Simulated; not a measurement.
**Single-point calculation, with input and output: C3H10BCl**

- system: C3H10BCl
- method: RKS PBE0-D4/def2-TZVPP

The geometry is the product side of a reaction. The reaction was set up to form B1–Cl6 and C2–H5 and to break B1–C2 and H5–Cl6 (atoms counted from 1 in the order of the input); sticks are drawn by distance alone. The geometry comes from this level: PBE0-D4/def2-TZVP.

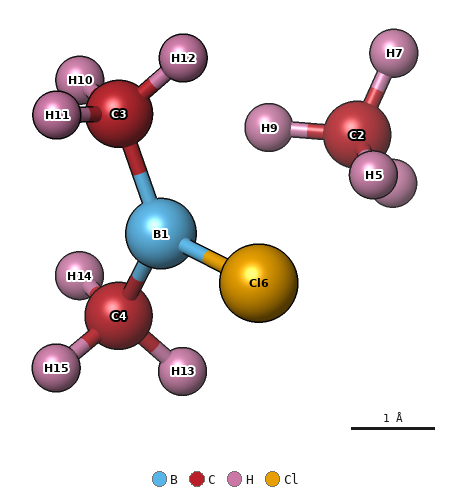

The input geometry (ball-and-stick view, seen at a tilt; atoms are numbered from 1 in the order of the input). Bond lengths as drawn: B–C 1.56 Å, B–Cl 1.77 Å and C–H 1.09 to 1.10 Å.

Input
```yaml
crystal:
  periodic: [false, false, false]
  atoms:
    - {symbol: B, position_ang: [-0.829268, 0.650994, -0.619846]}
    - {symbol: C, position_ang: [2.021359, -0.369804, 1.263198]}
    - {symbol: C, position_ang: [-0.358471, -0.269086, -1.785542]}
    - {symbol: C, position_ang: [-1.738159, 0.208806, 0.565650]}
    - {symbol: H, position_ang: [1.781664, 0.634938, 0.915593]}
    - {symbol: Cl, position_ang: [-0.380348, 2.366031, -0.705060]}
    - {symbol: H, position_ang: [2.978842, -0.678529, 0.844705]}
    - {symbol: H, position_ang: [2.081572, -0.371436, 2.351126]}
    - {symbol: H, position_ang: [1.246589, -1.066659, 0.943736]}
    - {symbol: H, position_ang: [-0.393648, -1.331619, -1.537626]}
    - {symbol: H, position_ang: [-1.042863, -0.111758, -2.630557]}
    - {symbol: H, position_ang: [0.636741, -0.010365, -2.152757]}
    - {symbol: H, position_ang: [-1.504911, 0.731930, 1.495247]}
    - {symbol: H, position_ang: [-1.727920, -0.869050, 0.738293]}
    - {symbol: H, position_ang: [-2.771178, 0.485709, 0.313840]}
basis:
  gaussian: {orbitals: def2-TZVPP}
hamiltonian: {xc: pbe0, dispersion: d4}
output: {orbitals: {seedname: orbitals}}
```

Machine: 8 threads of Arm Neoverse V1, 23 GiB of memory available, shared host.

Command:
```bash
dft run in.yaml --threads 8 --pin off --events-out ev --progress --plain --max-ram 19148MiB
```

Output
```
Functional definition: PBE0
  name "PBE0"
  cite "Adamo & Barone, J. Chem. Phys. 110, 6158 (1999) doi:10.1063/1.478522"
  cite "Perdew, Burke & Ernzerhof, Phys. Rev. Lett. 77, 3865 (1996) doi:10.1103/PhysRevLett.77.3865"
  parent pbe
  parameter a = 0.25
  parameter kappa = 0.804
  parameter beta = 0.06672455060314922
  exchange = (1 - a)*pbe_x(kappa = kappa, mu = beta*pi^2/3) + a*exact_x
  correlation = pbe_c(beta = beta)
1624 factors; their error is unknown
mean field evaluation 1: about -16453.6716 eV, gradient 7.9e1 eV
mean field evaluation 2: about -16449.9178 eV, gradient 8.3e1 eV
mean field evaluation 4: about -16467.5257 eV, gradient 4.2e0 eV
mean field evaluation 8: about -16467.5664 eV, gradient 1.4e-1 eV
mean field evaluation 16: about -16467.5821 eV, gradient 1.3e-4 eV
mean field -16467.58208154 eV, -605.1724793685 hartree, gradient 1.6e-5 eV, S^2 0.000000; 0 other end points of the search recorded, 0 dependent functions left out
reference -16467.58211845 eV, -605.1724807250 hartree; 25, 25 occupied and 281, 281 virtual orbitals, 1624 factors
Total energy: -16467.80671997 eV, -605.1807346787 hartree
```

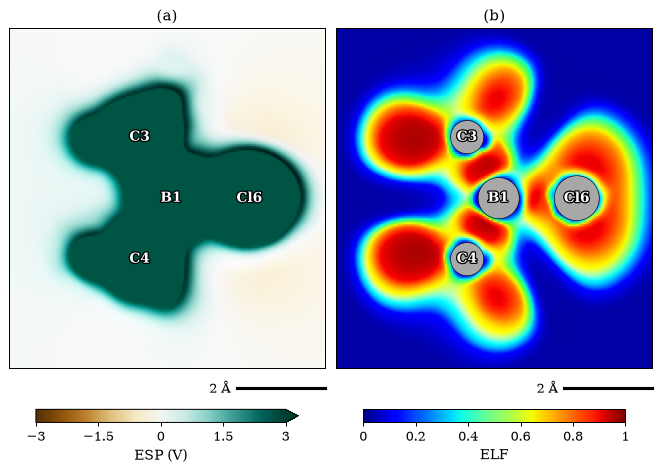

(a) electrostatic potential; (b) electron localisation function on the plane of atoms C3, B1 and C4. Grey discs, where drawn, cover atomic cores. The section cuts through B, C and Cl sites. C–B (1.56 Å): the ELF peaks at about 0.95 between the atoms, which marks localised, shared-pair bonding.

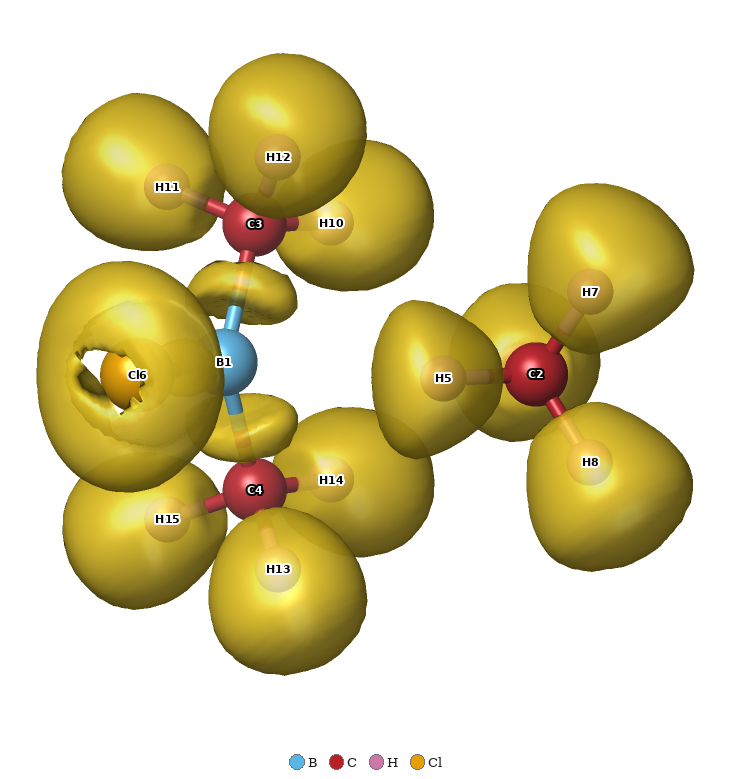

Isosurface of the ELF at 0.85 (yellow), seen at a tilt. Only the valence region is drawn (cores and ρ < 0.01 e/Å³ removed). Profiles from the grid: C2···B1 (3.57 Å): the ELF is only about 0 between them (a non-bonded, intermolecular contact). C–B (1.56 Å): the ELF peaks at about 0.95 between the atoms, as expected for localised, shared-pair bonding.

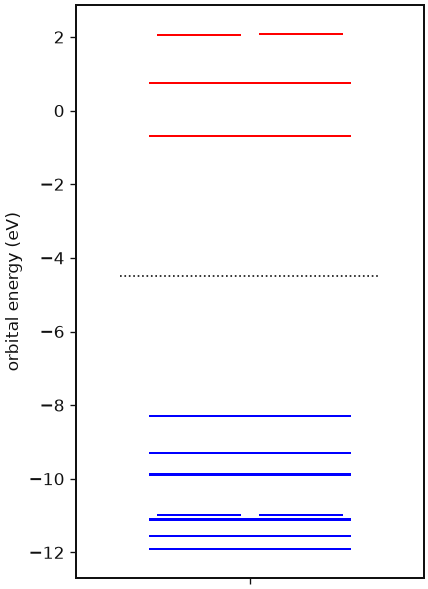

Orbital energies near the frontier; the dotted line parts filled from empty levels, and levels within 0.02 eV of each other stand side by side. Highest filled −8.29 eV, lowest empty −0.70 eV, 7.59 eV apart.

Summary

| quantity | value |
| --- | --- |
| outcome | converged |
| total energy | −16467.8067 eV |
| mean-field energy | −16467.5821 eV |
| dispersion energy | −0.2246 eV |
| SCF solution under orbital rotations | stable |
| HOMO | −8.29 eV |
| LUMO | −0.70 eV |
| wall time | 2.6 s (CPU time 18 s) |
| peak memory | 0.85 GiB |
